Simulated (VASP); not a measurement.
# VRu: which input changes matter, part 2 of 3

Which changes to a sound input spoil a run on VRu, which are harmless, and which give a warning? All runs use PBEsol. The start is a cell from a database of measured crystal structures.

VASP 6.6.1; PBEsol, spin-polarised from a ferromagnetic start; plane waves and PAW (V_sv, Ru_pv).

Still holding for the runs below: The k-mesh is coarse for a metal.

So far. Step 2 (Reference run): The pressure is -5.68 GPa and the largest force 0.000 eV/Å, so the cell is not at a minimum at these settings. Step 3 (Self-consistent run (PBEsol), changed input): Against the reference run the energy at zero smearing moves by +0.81 meV an atom and the pressure by -0.02 GPa.

### Step 4. A single point (PBEsol), changed input

This run is made with a changed input; what comes of it follows.

INCAR

```
SYSTEM = VRu
PREC = Accurate
ENCUT = 35
EDIFF = 1E-06
NELM = 88
ISMEAR = -1
SIGMA = 0.05
LREAL = .FALSE.
ALGO = Normal
GGA = PS
NBANDS = 22
ISPIN = 2
MAGMOM = 2 1
LASPH = .TRUE.
LMAXMIX = 4
LORBIT = 11
LWAVE = .FALSE.
LCHARG = .FALSE.
KPAR = 2
ISIF = 2
```

POSCAR

```
VRu
1.0
    2.9900000000      0.0000000000      0.0000000000
    0.0000000000      2.9900000000      0.0000000000
    0.0000000000      0.0000000000      2.9900000000
V Ru
1 1
Direct
    0.5000000000      0.5000000000      0.5000000000
    0.0000000000      0.0000000000      0.0000000000
```

KPOINTS

```
Automatic mesh
0
Gamma
9 9 9
0 0 0
```

Potentials, in the order of the species: V_sv and Ru_pv (PBE family, release 64).

Started as:

```sh
mpirun -np 2 vasp_std
```

Output:

```text
[... set-up lines as in an earlier step ...]
 entering main loop
       N       E                     dE             d eps       ncg     rms          rms(c)
 -----------------------------------------------------------------------------
|                                                                             |
|     EEEEEEE  RRRRRR   RRRRRR   OOOOOOO  RRRRRR      ###     ###     ###     |
|     E        R     R  R     R  O     O  R     R     ###     ###     ###     |
|     E        R     R  R     R  O     O  R     R     ###     ###     ###     |
|     EEEEE    RRRRRR   RRRRRR   O     O  RRRRRR       #       #       #      |
|     E        R   R    R   R    O     O  R   R                               |
|     E        R    R   R    R   O     O  R    R      ###     ###     ###     |
|     EEEEEEE  R     R  R     R  OOOOOOO  R     R     ###     ###     ###     |
|                                                                             |
|     EDDAV: Call to ZHEGV failed. Returncode = 1 2 16                        |
|                                                                             |
|       ---->  I REFUSE TO CONTINUE WITH THIS SICK JOB ... BYE!!! <----       |
|                                                                             |
 -----------------------------------------------------------------------------

1
1
```

Wall time 3.4 s (2 MPI ranks of Intel Xeon 6975P-C (Granite Rapids), shared host).

VASP stopped before it finished a first electronic cycle.

VASP's message: “EDDAV: Call to ZHEGV failed. Returncode = 1 2 16”. No number of this run is used.

The fault in the input: cutoff typed in rydberg (ENCUT = 35). ENCUT is in eV: 1 Ry is 13.6 eV.

### Step 5. Total energy, forces and stress (PBEsol), changed input

A single point gives energy, forces and stress at these settings. Some settings are moved from the usual, to see what they do.

INCAR: that of step 4 with these lines changed.

```diff
@@ -2,5 +2,5 @@
 PREC = Accurate
-ENCUT = 35
+ENCUT = 400
 EDIFF = 1E-06
-NELM = 88
+NELM = 100
 ISMEAR = -1
@@ -20 +20,2 @@
 ISIF = 2
+ISYM = 1
```

POSCAR is that of step 4.

KPOINTS is that of step 4.

Started as:

```sh
mpirun -np 2 vasp_std
```

Output:

```text
[... set-up lines as in an earlier step ...]
 entering main loop
       N       E                     dE             d eps       ncg     rms          rms(c)
[... 2 cycles as in an earlier step ...]
DAV:   3    -0.224368710839E+02   -0.61153E+01   -0.60787E+01  3680   0.687E+01
[... 1 cycle as in an earlier step ...]
DAV:   5    -0.224815448384E+02   -0.67688E-03   -0.67673E-03  3582   0.643E-01    0.253E+01
DAV:   6    -0.231692121384E+02   -0.68767E+00   -0.25534E+01  3206   0.377E+01    0.194E+01
DAV:   7    -0.209367769650E+02    0.22324E+01   -0.32063E+01  3302   0.420E+01    0.906E+00
DAV:   8    -0.202602867990E+02    0.67649E+00   -0.19229E+00  3152   0.101E+01    0.273E+00
DAV:   9    -0.202461678125E+02    0.14119E-01   -0.48524E-02  3392   0.174E+00    0.137E+00
[... 1 cycle as in an earlier step ...]
DAV:  11    -0.202384369985E+02    0.12921E-02   -0.14899E-03  3194   0.392E-01    0.144E-01
DAV:  12    -0.202384807278E+02   -0.43729E-04   -0.35208E-04  3380   0.143E-01    0.668E-02
DAV:  13    -0.202385405330E+02   -0.59805E-04   -0.54769E-05  3284   0.457E-02    0.604E-02
DAV:  14    -0.202386510189E+02   -0.11049E-03   -0.19455E-04  3296   0.682E-02    0.592E-02
DAV:  15    -0.202388554746E+02   -0.20446E-03   -0.76531E-04  3290   0.130E-01    0.602E-02
DAV:  16    -0.202391912594E+02   -0.33578E-03   -0.49663E-03  3308   0.336E-01    0.352E-02
DAV:  17    -0.202392353835E+02   -0.44124E-04   -0.74348E-04  3368   0.121E-01    0.257E-02
DAV:  18    -0.202392319798E+02    0.34037E-05   -0.40854E-04  3194   0.115E-01    0.189E-02
DAV:  19    -0.202392348553E+02   -0.28755E-05   -0.60800E-04  3206   0.126E-01    0.169E-02
DAV:  20    -0.202392333038E+02    0.15516E-05   -0.54337E-04  3200   0.119E-01    0.162E-02
DAV:  21    -0.202392442334E+02   -0.10930E-04   -0.43003E-05  3218   0.377E-02    0.772E-03
DAV:  22    -0.202392456668E+02   -0.14333E-05   -0.34128E-06  2152   0.908E-03    0.515E-03
DAV:  23    -0.202392467725E+02   -0.11057E-05   -0.71473E-06  2710   0.124E-02    0.196E-03
DAV:  24    -0.202392469630E+02   -0.19053E-06   -0.12562E-06  1576   0.510E-03
   1 F= -.20239247E+02 E0= -.20225842E+02  d E =-.268107E-01  mag=     0.4177
```

Run time: 15 s. Hardware: 2 MPI ranks; peak memory 0.27 GiB; 28 s of CPU time.

OUTCAR, selected parts (step 5):

```text
The static configuration has the point symmetry O_h .

 Found     35 irreducible k-points:

   NELECT =      27.0000    total number of electrons

 E-fermi :  11.9949

  Total       -0.9482869     -0.9482869     -0.9482869     -0.0000000     -0.0000000      0.0000000
  in kB      -56.8377339    -56.8377339    -56.8377339     -0.0000000     -0.0000000      0.0000000
  external PRESSURE =     -56.8377339 kB  Pullay stress =       0.0000000 kB

 POSITION                                       TOTAL-FORCE (eV/Angst)
 -----------------------------------------------------------------------------------
      1.49500      1.49500      1.49500         0.000000      0.000000      0.000000
      0.00000      0.00000      0.00000         0.000000      0.000000      0.000000
 -----------------------------------------------------------------------------------
    total drift:                                0.000000      0.000000      0.000000

  FREE ENERGIE OF THE ION-ELECTRON SYSTEM (eV)
  ---------------------------------------------------
  free  energy   TOTEN  =       -20.2392469630 eV

  energy  without entropy=      -20.2124362628  energy(sigma->0) =      -20.22584161

[... 23 parts as in an earlier step ...]
```

This step gave:

| Quantity | Value |
| --- | --- |
| SCF cycles | 24 |
| energy at zero smearing | -20.23 eV |
| Fermi energy | 11.99 eV |
| pressure | -5.684 GPa |
| moment of the cell, from the last line of the log | 0.4177 μB |

Energy and pressure equal those of the reference run, within 0.01 meV an atom and 0.01 GPa.

The run ends at a pressure of -5.68 GPa.

### Step 6. Relaxing cell and atoms (PBEsol), changed input

The start need not lie at this functional's minimum. ISIF = 3 frees volume, shape and positions, and EDIFFG sets the threshold on forces and stress at which the search stops. Some settings are moved from the usual, to see what they do.

INCAR: that of step 5 with these lines changed.

```diff
@@ -19,3 +19,5 @@
 KPAR = 2
-ISIF = 2
-ISYM = 1
+IBRION = 1
+NSW = 60
+ISIF = 3
+EDIFFG = -0.01
```

POSCAR is that of step 5.

KPOINTS

```
Automatic mesh
0
Monkhorst-Pack
9 9 9
0 0 0
```

Started as:

```sh
mpirun -np 2 vasp_std
```

Output:

```text
[... set-up lines as in an earlier step ...]
 entering main loop
       N       E                     dE             d eps       ncg     rms          rms(c)
[... 5 cycles as in an earlier step ...]
DAV:   6    -0.231692121389E+02   -0.68767E+00   -0.25534E+01  3206   0.377E+01    0.194E+01
DAV:   7    -0.209367769646E+02    0.22324E+01   -0.32063E+01  3302   0.420E+01    0.906E+00
DAV:   8    -0.202602868004E+02    0.67649E+00   -0.19229E+00  3152   0.101E+01    0.273E+00
DAV:   9    -0.202461678124E+02    0.14119E-01   -0.48524E-02  3392   0.174E+00    0.137E+00
DAV:  10    -0.202397291344E+02    0.64387E-02   -0.39853E-03  3374   0.460E-01    0.838E-01
DAV:  11    -0.202384369983E+02    0.12921E-02   -0.14899E-03  3194   0.392E-01    0.144E-01
DAV:  12    -0.202384807286E+02   -0.43730E-04   -0.35208E-04  3380   0.143E-01    0.668E-02
DAV:  13    -0.202385405334E+02   -0.59805E-04   -0.54769E-05  3284   0.457E-02    0.604E-02
DAV:  14    -0.202386510179E+02   -0.11048E-03   -0.19455E-04  3296   0.682E-02    0.592E-02
DAV:  15    -0.202388554729E+02   -0.20445E-03   -0.76531E-04  3290   0.130E-01    0.602E-02
DAV:  16    -0.202391912603E+02   -0.33579E-03   -0.49663E-03  3308   0.336E-01    0.352E-02
DAV:  17    -0.202392353837E+02   -0.44123E-04   -0.74348E-04  3368   0.121E-01    0.257E-02
DAV:  18    -0.202392319787E+02    0.34050E-05   -0.40854E-04  3194   0.115E-01    0.189E-02
DAV:  19    -0.202392348568E+02   -0.28781E-05   -0.60800E-04  3206   0.126E-01    0.169E-02
DAV:  20    -0.202392333033E+02    0.15535E-05   -0.54337E-04  3200   0.119E-01    0.162E-02
DAV:  21    -0.202392442351E+02   -0.10932E-04   -0.43003E-05  3218   0.377E-02    0.772E-03
DAV:  22    -0.202392456669E+02   -0.14317E-05   -0.34128E-06  2152   0.908E-03    0.515E-03
DAV:  23    -0.202392467726E+02   -0.11058E-05   -0.71473E-06  2710   0.124E-02    0.196E-03
DAV:  24    -0.202392469634E+02   -0.19073E-06   -0.12562E-06  1576   0.510E-03
   1 F= -.20239247E+02 E0= -.20225842E+02  d E =-.202392E+02  mag=     0.4177
 BRION: g(F)=  0.000E+00 g(S)=  0.651E-01
 bond charge predicted
       N       E                     dE             d eps       ncg     rms          rms(c)
DAV:   1    -0.222947832236E+02   -0.20555E+01   -0.38786E+01  3092   0.705E+01    0.171E+01
DAV:   2    -0.203617026927E+02    0.19331E+01   -0.67057E+00  3092   0.236E+01    0.458E+00
DAV:   3    -0.206076918356E+02   -0.24599E+00   -0.42011E+00  3248   0.142E+01    0.713E+00
DAV:   4    -0.201950614550E+02    0.41263E+00   -0.24852E+00  3218   0.106E+01    0.214E+00
DAV:   5    -0.201961727190E+02   -0.11113E-02   -0.48363E-02  3230   0.185E+00    0.767E-01
DAV:   6    -0.201960948166E+02    0.77902E-04   -0.24281E-03  3326   0.524E-01    0.218E-01
DAV:   7    -0.201960504962E+02    0.44320E-04   -0.54685E-04  3332   0.215E-01    0.669E-02
DAV:   8    -0.201960728801E+02   -0.22384E-04   -0.65008E-05  3328   0.531E-02    0.334E-02
DAV:   9    -0.201960859079E+02   -0.13028E-04   -0.38296E-05  3284   0.336E-02    0.241E-02
DAV:  10    -0.201960907739E+02   -0.48660E-05   -0.30140E-06  2144   0.916E-03    0.220E-02
DAV:  11    -0.201961225765E+02   -0.31803E-04   -0.20364E-04  3266   0.762E-02    0.181E-02
DAV:  12    -0.201961335676E+02   -0.10991E-04   -0.44084E-05  3404   0.325E-02    0.122E-02
DAV:  13    -0.201961451126E+02   -0.11545E-04   -0.10246E-04  3266   0.524E-02    0.940E-03
DAV:  14    -0.201961531144E+02   -0.80019E-05   -0.11340E-04  3272   0.530E-02    0.680E-03
DAV:  15    -0.201961573476E+02   -0.42332E-05   -0.59306E-05  3382   0.374E-02    0.538E-03
DAV:  16    -0.201961594349E+02   -0.20873E-05   -0.99584E-05  3260   0.510E-02    0.570E-03
DAV:  17    -0.201961611731E+02   -0.17382E-05   -0.16162E-05  3404   0.199E-02    0.278E-03
DAV:  18    -0.201961616716E+02   -0.49841E-06   -0.32060E-06  1648   0.843E-03
   2 F= -.20196162E+02 E0= -.20182925E+02  d E =0.430853E-01  mag=     0.0025
[...]
3 F= -.20249249E+02 E0= -.20234898E+02  d E =-.530878E-01  mag=     0.0075
 BRION: g(F)=  0.216E-63 g(S)=  0.520E-03 retain N=  1 mean eig= 0.29
 eig:   0.286
 bond charge predicted
       N       E                     dE             d eps       ncg     rms          rms(c)
DAV:   1    -0.202507153989E+02   -0.14663E-02   -0.25620E-02  3080   0.184E+00    0.371E-01
DAV:   2    -0.202494580934E+02    0.12573E-02   -0.52449E-03  3080   0.619E-01    0.123E-01
DAV:   3    -0.202496949868E+02   -0.23689E-03   -0.40341E-03  3228   0.416E-01    0.194E-01
DAV:   4    -0.202493331133E+02    0.36187E-03   -0.18360E-03  3236   0.272E-01    0.363E-02
DAV:   5    -0.202493389846E+02   -0.58714E-05   -0.15839E-05  3170   0.296E-02    0.921E-03
DAV:   6    -0.202493393732E+02   -0.38857E-06   -0.17512E-06  2042   0.899E-03
   4 F= -.20249339E+02 E0= -.20235030E+02  d E =-.899013E-04  mag=     0.0117
 BRION: g(F)=  0.438E-64 g(S)=  0.187E-04 retain N=  1 mean eig= 0.35
 eig:   0.352
 reached required accuracy - stopping structural energy minimisation
```

The job ended after 36 s (2 MPI ranks; peak memory 0.29 GiB).

From OUTCAR (step 6):

```text
   NELECT =      27.0000    total number of electrons

 E-fermi :  12.3801

 spin component 1
 k-point     1 :       0.0000    0.0000    0.0000
  band No.  band energies     occupation
    ...
      9       6.4229      1.00000
     10       6.4229      1.00000
     11      10.1847      1.00000
     12      10.1847      1.00000
     13      10.1847      1.00000
     14      13.0234      0.00000
     15      13.0234      0.00000
     16      14.6954      0.00000
     17      14.6954      0.00000
     18      14.6954      0.00000
    ...

 k-point     2 :       0.1111    0.0000    0.0000
  band No.  band energies     occupation
    ...
      9       6.5550      1.00000
     10       6.6279      1.00000
     11      10.1492      1.00000
     12      10.1492      1.00000
     13      10.2822      1.00000
     14      12.7848      0.00031
     15      13.1102      0.00000
     16      14.2607      0.00000
     17      14.2607      0.00000
     18      14.5495      0.00000
    ...

  Total       -0.0160725     -0.0160725     -0.0160725     -0.0000000     -0.0000000     -0.0000000
  in kB       -0.9849131     -0.9849131     -0.9849131     -0.0000000     -0.0000000     -0.0000000
  external PRESSURE =      -0.9849131 kB  Pullay stress =       0.0000000 kB

 POSITION                                       TOTAL-FORCE (eV/Angst)
 -----------------------------------------------------------------------------------
      1.48401      1.48401      1.48401        -0.000000      0.000000      0.000000
     -0.00000     -0.00000     -0.00000         0.000000     -0.000000      0.000000
 -----------------------------------------------------------------------------------
    total drift:                               -0.000000      0.000000      0.000000

  FREE ENERGIE OF THE ION-ELECTRON SYSTEM (eV)
  ---------------------------------------------------
  free  energy   TOTEN  =       -20.2493393732 eV

  energy  without entropy=      -20.2207210823  energy(sigma->0) =      -20.23503023

 reached required accuracy - stopping structural energy minimisation

 magnetization (x)
# of ion       s       p       d       tot
------------------------------------------
    1        0.000   0.000   0.010   0.010
    2        0.000   0.000  -0.000   0.000
--------------------------------------------------
tot          0.000   0.000   0.010   0.010

[... 7 parts as in an earlier step ...]

[... 15 further parts left out ...]
```

The moments of the start collapse, so the state is non-magnetic; other starts or orders were not tried. The run keeps the 48 symmetry operations of its start, so it cannot find a distortion of lower symmetry.

The steps of the relaxation:

```csv
step,energy less that of the first step (eV),largest force (eV/Å),pressure (GPa),volume (Å³)
1,0.0000,0.0000,-5.68,26.73
2,0.0431,0.0000,14.82,24.94
3,-0.0100,0.0000,-0.52,26.19
4,-0.0101,0.0000,-0.10,26.15
```

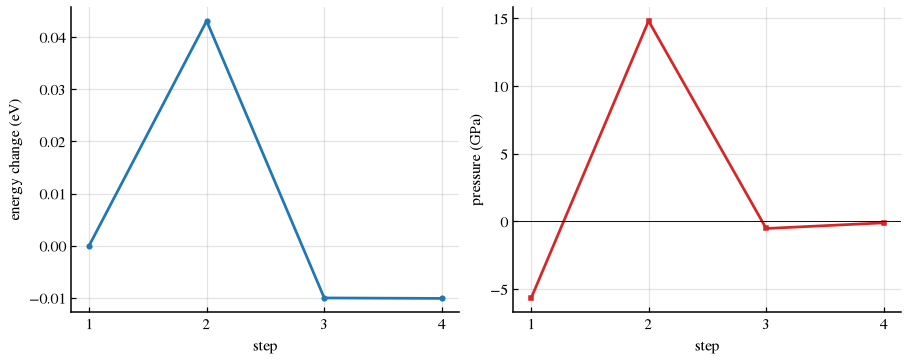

Energy and pressure along the relaxation.

```csv
"conventional cell, symmetrised",before,after,change
a (Å),2.990,2.968,-0.7 %
b (Å),2.990,2.968,-0.7 %
c (Å),2.990,2.968,-0.7 %
volume (Å³/atom),13.37,13.07,-2.2 %
```

Final coordinates:

```
V Ru
1.0
     2.96801    0.00000    0.00000
     0.00000    2.96801    0.00000
     0.00000    0.00000    2.96801
V Ru
1 1
Cartesian
  1.4840 1.4840 1.4840
  0.0000 0.0000 0.0000
```

Numbers from this step:

```yaml
free_energy_toten: -20.25 eV
energy_at_zero_smearing: -20.24 eV
fermi_energy: 12.38 eV
pressure: -0.09849 GPa
moment_of_the_cell_from_the_last_line_of_the_log: 0.0117 μB
scf_cycles_over_all_ionic_steps: 57
```

Spin moment in the PAW sphere by atom:

```csv
atom,spin moment in the PAW sphere (μB)
V1,0.0100
Ru2,0.0000
```

It ends with forces that vanish by symmetry and a pressure of -0.10 GPa.

[end of part 2 of 3]

[Lines on the potential files, build, host, timing and source positions are cut from VASP's logs without a mark.]

[Logs are printed without paths, hosts, clocks, repeated set-up lines and the standing remarks that a program may print on its own settings, such as how far it seeks lower states.]

[Hosts, paths, dates, database ids (printed as entryN), source tags and the programs' standing remarks are cut or masked in the printed files.]

[A measured line is paired with the nearest computed mode of its activity, which favours agreement.]

[In band tables of VASP the shares of atoms and orbitals are scaled to a sum of 1 inside the atoms' spheres.]
